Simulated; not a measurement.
# Charge state +1 of Cs_Al in AlN (F-43m), part 2 of 2

How does the lattice of AlN (F-43m) respond to Cs_Al at charge +1, and which states lie at the filling edge? The model is a cell of 54 host atoms with 1 Al taken out and 1 Cs put in.

Plane-wave PAW DFT, r2SCAN; relaxation and single points of a defect supercell at fixed charge in a uniform background.

So far: Starting point; Relaxing the atoms, r2SCAN.

### 2. Relaxing the atoms, r2SCAN (continued)

Level of this step: plane-wave PAW DFT, r2SCAN; relaxation of all atoms of a defect supercell at fixed charge in a uniform background; PAW set soft_1.

Relaxation path:

| step | energy less that of the first step (eV) | largest force component (eV/Å) |
| --- | --- | --- |
| 1 | 0.0000 | 5.8368 |
| 2 | -6.1518 | 3.1908 |
| 3 | -8.7316 | 1.3197 |
| 4 | -9.2912 | 0.4207 |
| 5 | -9.3215 | 0.2171 |
| 6 | -9.3307 | 0.1105 |
| 7 | -9.3233 | 0.6165 |
| 8 | -9.3567 | 0.2058 |
| 9 | -9.3798 | 0.3191 |
| 10 | -9.3946 | 0.3913 |
| 11 | -9.4228 | 0.2715 |
| 12 | -9.4602 | 0.5934 |
| 13 | -9.4907 | 0.5049 |
| 14 | -9.5070 | 0.4101 |
| 15 | -9.5213 | 0.1105 |
| 16 | -9.5233 | 0.0432 |
| 17 | -9.5236 | 0.0155 |

Relaxation step 7 was tried and not accepted.

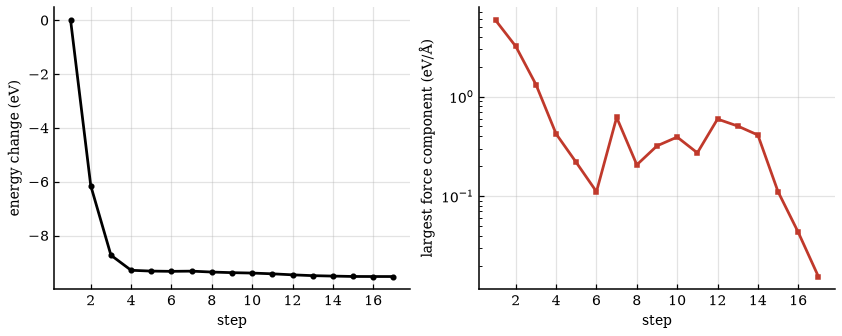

Energy and largest force along the relaxation.

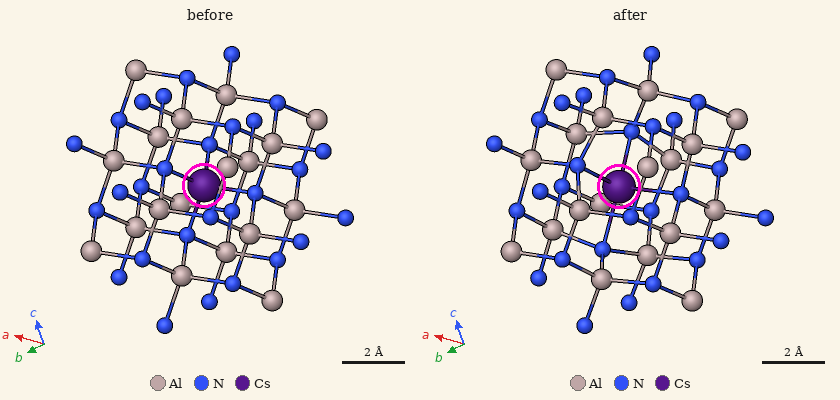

Before and after: the atoms that start within 5 Å of the centre. Cs35, which moves most, is ringed if it is among them.

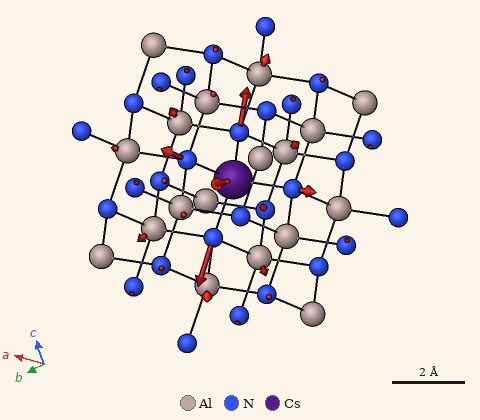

Displacements in the relaxation from the typed sites near the centre, exaggerated, the mean shift taken out; the longest in the cell stands for 0.52 Å.

The atoms that moved most (Å, from the sites as typed, ahead of the random displacement, the mean shift of all atoms taken out):

| atom | dx | dy | dz | length |
| --- | --- | --- | --- | --- |
| Cs35 | -0.511 | 0.058 | 0.051 | 0.517 |
| N30 | -0.167 | 0.342 | -0.330 | 0.503 |
| N34 | -0.162 | -0.326 | 0.336 | 0.495 |
| N36 | 0.193 | 0.198 | 0.199 | 0.341 |
| N18 | 0.123 | -0.127 | -0.125 | 0.216 |
| Al25 | 0.098 | 0.084 | -0.103 | 0.166 |
| Al21 | 0.099 | -0.101 | 0.082 | 0.164 |
| Al47 | -0.076 | 0.116 | -0.016 | 0.139 |

The largest force component ends at 0.0155 eV/Å, within the tolerance of 0.02 eV/Å. The energy fell by 9.52 eV, counted from the randomly displaced start.

Neighbours of Cs35 at the end:

| atom | distance (Å) |
| --- | --- |
| N30 | 2.150 |
| N34 | 2.152 |
| N18 | 2.494 |
| N36 | 2.507 |
| Al47 | 2.845 |
| Al51 | 2.848 |
| Al29 | 2.914 |
| Al33 | 2.917 |

### 3. Single point on the relaxed structure

The relaxed structure is kept and the sampling changed to a 2×2×2 shifted mesh. This run also reports how far each state near the gap is spread, and the spin density at the nuclei.

The sampling is now a 2×2×2 shifted mesh.

Input file qp1_M1.point/input.yaml:

```yaml
crystal:
  checkpoint: "../qp1_M1.relax.run"
  host: checkpoint
total_charge: 1
basis:
  ecutwfc: 500
  xc_grid: 2
hamiltonian:
  xc: r2scan
  pseudopotentials: { kind: paw, paw: { folder: soft_1 } }
kpoints:
  mp_grid: { grid: [2, 2, 2], shift: [0.5, 0.5, 0.5] }
magnetization:
  spin_polarized: true
  initial_magnetization: 1
  spin_locking: { lock_magnetization: hard }
scf:
  occupations: { method: fermi_dirac, width: 0.01 }
  max_iter: 60
output:
  forces: true
  eigenvalues: true
  charged_corrections:
    epsilon: 4.64
    static_epsilon: 8.51
    defect_position: [0.333333, 0.666667, 0.666667]
  eigenstates: { localisation: true }
  populations: true
  efg: {}
checkpoint:
  read: "../qp1_M1.relax.run"
  write: "../qp1_M1.point.run"
  compress: false
  write_wavefunctions: false
  write_every: 100000
```

Launch:

```console
$ dft run input.yaml --threads 4 --pin off --max-ram 7536MiB --backend cpu --events-out ev --progress --plain --runs-dir out
```

Numbers of over 12 decimals in the logs are rounded to 6 here.

Output:

```text
[...]
crystal.checkpoint: the structure is that of <dir>, a `relax` run, at its step 17: its result, under r2scan at a charge of 1 e; 54 atoms read, 0 with a starting moment; crystal.structure_sha256 for this input is
Cs: output.efg is read without spin–orbit coupling, which moves field gradients at and beside such atoms by some per cent and up to a factor of two; PAW files take it under magnetization.noncollinear and magnetization.spin_orbit
[...]
Crystal: 54 atoms, lattice volume = 563.102 Å³
Basis set: ecut = 500 eV, 14331 PW (Γ), exchange–correlation on 144×144×144 points (8 copies of the dense FFT grid, shifted against one another)
Bands: 165, of which v1, the nominal top of the filled ones, is band 111 counted from 1 (110 counted from 0)
Symmetry: 1 space group operations
[...]
k-points: 4 of 8 (time reversal used)
[...]
Stability of the state it starts from, as read at its close in the collinear treatment: not read, because the mixer in use, unlike msr1, does not test its closes by its own steps (another_mixer); its run was given moments
Starting moments: Σ|m| = 1 μB on 54 of 54 sites; this step starts from the density that it was given
[...]
SCF iter  31: F=—  HF=-30209.157425 eV  |F-HF|=—  |Δ(HF+E_count)|=   1.31e-4  Δρ=2.64e-5 (↑2.64e-5 ↓2.53e-5)  dr2=1.49e-6  dr2_τ=2.67e-7  dr2_m=2.96e-6  M=1.000 μB ∫|m|=1.511 μB  ethr=1.00e-12  ⟨swp⟩=8.2  Hψ=9410  notcnv=0
[...]
iteration 31: the SCF's residuals had fallen too slowly under its mixing. It goes on by minimising its free energy, and can end on another state than longer mixing would; [...]
SCF iter  32: F=—  HF=-30209.157509 eV  |F-HF|=—  |Δ(HF+E_count)|=   8.36e-5  Δρ=2.83e-5 (↑2.83e-5 ↓2.83e-5)  dr2=9.09e-7  dr2_τ=2.44e-7  dr2_m=4.02e-6  M=1.000 μB ∫|m|=1.531 μB  ethr=1.00e-12  ⟨swp⟩=4.9  Hψ=10065  notcnv=0
[...]
SCF iter  36: F=-30209.157581 eV  HF=-30209.157581 eV  |F-HF|=2.08e-9  |Δ(HF+E_count)|=  7.28e-12  Δρ=3.59e-7 (↑3.18e-7 ↓3.59e-7)  dr2=2.70e-9  dr2_τ=5.30e-11  dr2_m=1.81e-10  M=1.000 μB ∫|m|=1.579 μB  ethr=1.00e-12  ⟨swp⟩=1.0  Hψ=3558  notcnv=0
SCF 1 converged in 36 iterations: F = -30209.157581 eV  dr2 = 2.70e-9
[...]
at 7 of the mixer's solves, the last at iteration 19, it left a direction of its history that read negative out of its fit and stepped the other way along it
SCF converged after 36 iterations
Stability not told: the SCF's own minimisation came to no verdict on its close, and a probe of this close did not settle it; the lowest value that the minimisation read is 1.6e-1 (residual 1.7e-2): no lower mode is shown, and none is ruled out
Magnetization: 1.0000 μB (111.0000 up, 110.0000 down)
Absolute magnetization: 1.5801 μB (∫|ρ↑−ρ↓|, with the PAW one-centre terms)
[...]
Per-site moments (μB) at R_I (Å): [(3.976574113647251e-6, 0.780331), (-0.000113175, 0.778426), (-1.7198050233762604e-6, 0.779501), [... 51 left out ...]
Free energy (F): -30209.157581 eV
[...]
Internal energy: -30209.157581 eV  (E = F + TS)
E sigma→0 (E₀):  -30209.157581 eV
Fermi energy:    8.666887 (↑ 8.942026, ↓ 8.666887) eV
[...]
--- Forces (eV/Å), atoms counted from 1 ---
  atom   1  Al     0.05904227     0.06203293     0.06243409
  atom   2  N     -0.03598276    -0.07045549    -0.07268673
  [... 2 atoms left out ...]
  atom   5  Al     0.06559094     0.00562409     0.20592258
  [... 7 atoms left out ...]
  atom  13  Al     0.05548401     0.20911222     0.01204081
  [... 3 atoms left out ...]
  atom  17  Al    -0.06351373    -0.01880192    -0.02164567
  atom  18  N      0.00574509    -0.05515585    -0.07349469
  [... 4 atoms left out ...]
  atom  23  Al    -0.00892473     0.10821441     0.02573321
  [... 6 atoms left out ...]
  atom  30  N     -0.45191955    -0.40206440     0.46121128
  atom  31  Al    -0.01365223     0.02051623     0.09685208
  [... 2 atoms left out ...]
  atom  34  N     -0.44132690     0.47925814    -0.37833348
  atom  35  Cs     0.40823551    -0.00971013    -0.00047170
  atom  36  N     -0.08535101    -0.10771934    -0.08715079
  [... 18 atoms left out ...]
  max |Σ_I F_I| component: 1.11e-2 eV/Å
--- PAW observables at the nuclei: V_zz in 10²¹ V/m², potentials from the cell's mean, atoms counted from 1 ---
  [... 8 lines on atoms farther from the defect left out ...]
  atom   5  Al V_zz =    -1.636685   η = 0.6897   by run symmetry: allowed
            electrostatic potential = -1232.053931 V   contact ρ = 10108.210222 e/Å³   contact ρ_s (e/Å³): all electrons -0.029288, valence -0.028368
  [... 14 lines on atoms farther from the defect left out ...]
  atom  13  Al V_zz =    -1.616096   η = 0.7064   by run symmetry: allowed
[...]
atom  17  Al V_zz =    -1.283866   η = 0.7794   by run symmetry: allowed
[...]
atom  18  N  V_zz =    -1.671344   η = 0.1413   by run symmetry: allowed
[...]
atom  23  Al V_zz =    +1.302462   η = 0.7718   by run symmetry: allowed
[...]
atom  30  N  V_zz =    +7.615093   η = 0.1381   by run symmetry: allowed
[...]
atom  31  Al V_zz =    +1.291710   η = 0.7781   by run symmetry: allowed
[...]
atom  34  N  V_zz =    +7.457021   η = 0.1400   by run symmetry: allowed
[...]
atom  35  Cs V_zz =   +93.967102   η = 0.2218   by run symmetry: allowed
[...]
atom  36  N  V_zz =    +7.307453   η = 0.0591   by run symmetry: allowed
[...]
--- Charged-cell corrections in eV (Makov–Payne, q = +1.000 e, ε = 4.640 of the electrons, 8.510 with the ions) ---
[...]
E_corr1          = +0.542727  (monopole, q²α_M/2εL)
  F Makov-Payne    = n/a  (the rows are of the electrons' constant alone; dft place-levels tells what screens the charge)
[...]
--- Band table (eV; the first three rows and the last of 8) ---
[...]
[... further k-points left out ...]
--- Löwdin populations: 54 sites ---
  site symbol       q [e]    m [muB]
     0     Al      1.8748     0.0001
     1      N      6.0367    -0.0001
  [... 2 atoms left out ...]
     4     Al      1.8975    -0.0027
  [... 7 atoms left out ...]
    12     Al      1.8976    -0.0023
  [... 3 atoms left out ...]
    16     Al      1.9096    -0.0029
    17      N      6.1212     0.0900
  [... 4 atoms left out ...]
    22     Al      1.8908    -0.0184
  [... 6 atoms left out ...]
    29      N      5.9341    -0.1973
    30     Al      1.8908    -0.0176
  [... 2 atoms left out ...]
    33      N      5.9375     0.2145
    34     Cs      7.2262     0.0729
    35      N      5.8468     0.7205
  [... 18 atoms left out ...]
  spilling = 0.008830 (of n_electrons = 221.000000)
```

Run time: 16 min. Hardware: 4 threads of Arm Neoverse V1, shared host; peak memory 3.9 GiB; 63 min of CPU time.

Under r2SCAN at a 2×2×2 shifted mesh the largest force component on this structure is 0.48 eV/Å, so it isn't at rest in these settings.

States next to the filling edge at the first k-point, on the run's own zero (eigenstates.tsv). The participation number counts the atoms that a state is spread over, of 54; bands count from 0.

| spin | band | energy (eV) | occupation | participation | largest share on | share |
| --- | --- | --- | --- | --- | --- | --- |
| down | 104 | 6.831 | 1.00 | 22.9 | N20 | 0.12 |
| down | 105 | 6.866 | 1.00 | 25.2 | N18 | 0.11 |
| down | 106 | 6.904 | 1.00 | 25.8 | N30 | 0.09 |
| down | 107 | 7.021 | 1.00 | 30.6 | N30 | 0.06 |
| down | 108 | 7.060 | 1.00 | 25.6 | N18 | 0.08 |
| down | 109 | 8.161 | 1.00 | 3.0 | N18 | 0.56 |
| down | 110 | 8.888 | 0.00 | 2.9 | N36 | 0.57 |
| down | 111 | 9.870 | 0.00 | 4.6 | N34 | 0.33 |
| down | 112 | 12.231 | 0.00 | 43.7 | Al25 | 0.04 |
| down | 113 | 12.328 | 0.00 | 46.0 | Al27 | 0.04 |
| down | 114 | 12.351 | 0.00 | 46.3 | Al9 | 0.04 |
| up | 105 | 6.811 | 1.00 | 25.4 | N20 | 0.10 |
| up | 106 | 6.838 | 1.00 | 22.2 | N18 | 0.14 |
| up | 107 | 6.959 | 1.00 | 28.7 | N2 | 0.07 |
| up | 108 | 7.045 | 1.00 | 24.8 | N18 | 0.08 |
| up | 109 | 7.110 | 1.00 | 11.7 | N36 | 0.18 |
| up | 110 | 8.009 | 1.00 | 2.8 | N18 | 0.58 |
| up | 111 | 9.843 | 0.00 | 4.6 | N30 | 0.33 |
| up | 112 | 12.216 | 0.00 | 44.4 | Al25 | 0.04 |
| up | 113 | 12.325 | 0.00 | 46.3 | Al27 | 0.04 |
| up | 114 | 12.335 | 0.00 | 46.3 | Al9 | 0.04 |
| up | 115 | 12.500 | 0.00 | 50.9 | N2 | 0.03 |

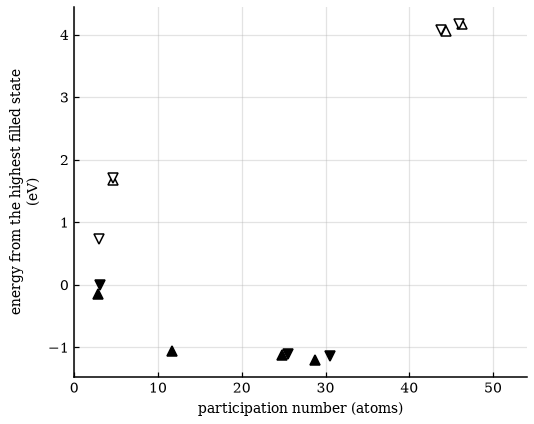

States next to the filling edge at the first k-point: energy against spread. Filled marks are occupied, open marks empty; triangles up and down are the spins.

Under r2SCAN at the first k-point of a 2×2×2 shifted mesh, the highest filled state is spin down, spread over 3 of 54 atoms, and the lowest empty one, 0.73 eV above it, is spin down, spread over 3 of 54 atoms.

Valence electrons by atom (Löwdin), nearest atoms first, with the excess over far atoms of the same element, which can also hold differences between inequivalent host sites (the log counts sites from 0):

| atom | distance from the centre (Å) | electrons | excess |
| --- | --- | --- | --- |
| Cs35 | 0.51 | 7.226 | - |
| N18 | 2.11 | 6.121 | 0.080 |
| N36 | 2.24 | 5.847 | -0.194 |
| N34 | 2.37 | 5.938 | -0.104 |
| N30 | 2.38 | 5.934 | -0.107 |
| Al5 | 3.09 | 1.898 | 0.027 |
| Al13 | 3.09 | 1.898 | 0.027 |
| Al17 | 3.10 | 1.910 | 0.039 |

The largest moments in the atoms' spheres: N36 0.50, N34 0.15, N30 -0.14, N18 0.06, Cs35 0.05, N54 0.04 μB.

Isotropic hyperfine couplings from the contact spin densities (Fermi contact term with core polarisation, no dipolar part), the largest:

| atom | isotope | distance from the centre (Å) | contact spin density (e/Å³) | A (MHz) |
| --- | --- | --- | --- | --- |
| Cs35 | 133Cs | 0.51 | 5.33 | 466.6 |
| N36 | 14N | 2.24 | 0.688 | 32.9 |
| Al23 | 27Al | 3.14 | -0.152 | -26.3 |
| Al53 | 27Al | 3.17 | -0.142 | -24.6 |
| Al31 | 27Al | 3.14 | -0.141 | -24.4 |
| Al29 | 27Al | 3.20 | 0.0665 | 11.5 |
| Al25 | 27Al | 3.23 | 0.0594 | 10.3 |
| Al21 | 27Al | 3.22 | -0.0541 | -9.3 |
| N34 | 14N | 2.37 | 0.194 | 9.3 |
| N30 | 14N | 2.38 | -0.175 | -8.4 |

From the caveats of place-levels on the r2SCAN run of this state at a 2×2×2 shifted mesh, each cut to its opening words:

- charge +1 (1 μB): its alignment with the host at atomic sites is doubtful: the mean over the far sites moves by +0.1466 eV from their farther parts to their nearer, more than [...]
- charge +1 (1 μB): the host's ions (past the first shell or, of a walk that freed a part, those that it held) aren't shown at rest: they stand up to 0.165 Å off their sites, 2.98 [...]
- charge +1 (1 μB): flagged: stability check not made

### 4. Results

| Property | Result |
| --- | --- |
| charge | +1 |
| total moment | 1.00 μB, locked in the input |
| energy over the lowest state of this charge, uncorrected | 0.29 eV |
| energy gained in the first finished relaxation of this state as set up | 9.52 eV, from the randomly displaced start |
| largest displacement from the ideal sites | 0.52 Å |
| neighbours of Cs35 | N 2.15, N 2.15, N 2.49, N 2.51, Al 2.85, Al 2.85 Å |
| correction by place-levels, image charge and alignment (r2SCAN) | 0.73 eV |
| move of Cs35 off its site | 0.52 Å |
| highest filled state at the first k-point | spin down, spread over 3 of 54 atoms |
| lowest empty state at the first k-point | 0.73 eV above it, spin down, spread over 3 of 54 atoms |
| largest moment in an atom's sphere | 0.50 μB on N36 |

What this shows: At charge +1 the cell relaxes by 9.52 eV from its start (a figure that depends in part on that start) in its first finished relaxation; after the last one (r2SCAN) atoms stand up to 0.52 Å from the ideal sites; at the first k-point the highest filled state is spread over 3 of 54 atoms and the lowest empty one lies 0.73 eV above it. place-levels (r2SCAN) holds charge +1 at 3 μB (lowest) and 1 μB (0.30 eV over the lowest), and puts (+1/0) at 1.50 eV above the valence top, with a gap of 3.92 eV. Another run of this charge, with another spin or start, lies 0.29 eV lower under r2SCAN at a 2×2×2 shifted mesh, so this is not the ground state. The energy fell by 9.524 eV from the randomly displaced start; against the sites as typed, Cs35 ends farthest off, by 0.52 Å, once the mean shift is taken out. Limits: r2SCAN makes the gap too small and tends to spread out bound carriers; spin–orbit coupling, which can matter with heavy atoms, is left out; force components of up to 0.48 eV/Å remain in a run at the final settings.

[Logs are printed without paths, hosts, clocks, repeated set-up lines and the standing remarks that a program may print on its own settings, such as how far it seeks lower states.]

[Hosts, paths, dates, database ids (printed as entryN), source tags and the programs' standing remarks are cut or masked in the printed files.]

[A defect's name tells the site on which it was built; relaxed atoms can leave that site.]

[For some hosts the program warned that the k-mesh of the response run may be too coarse for force constants and the static dielectric constant; such warnings are not shown here.]
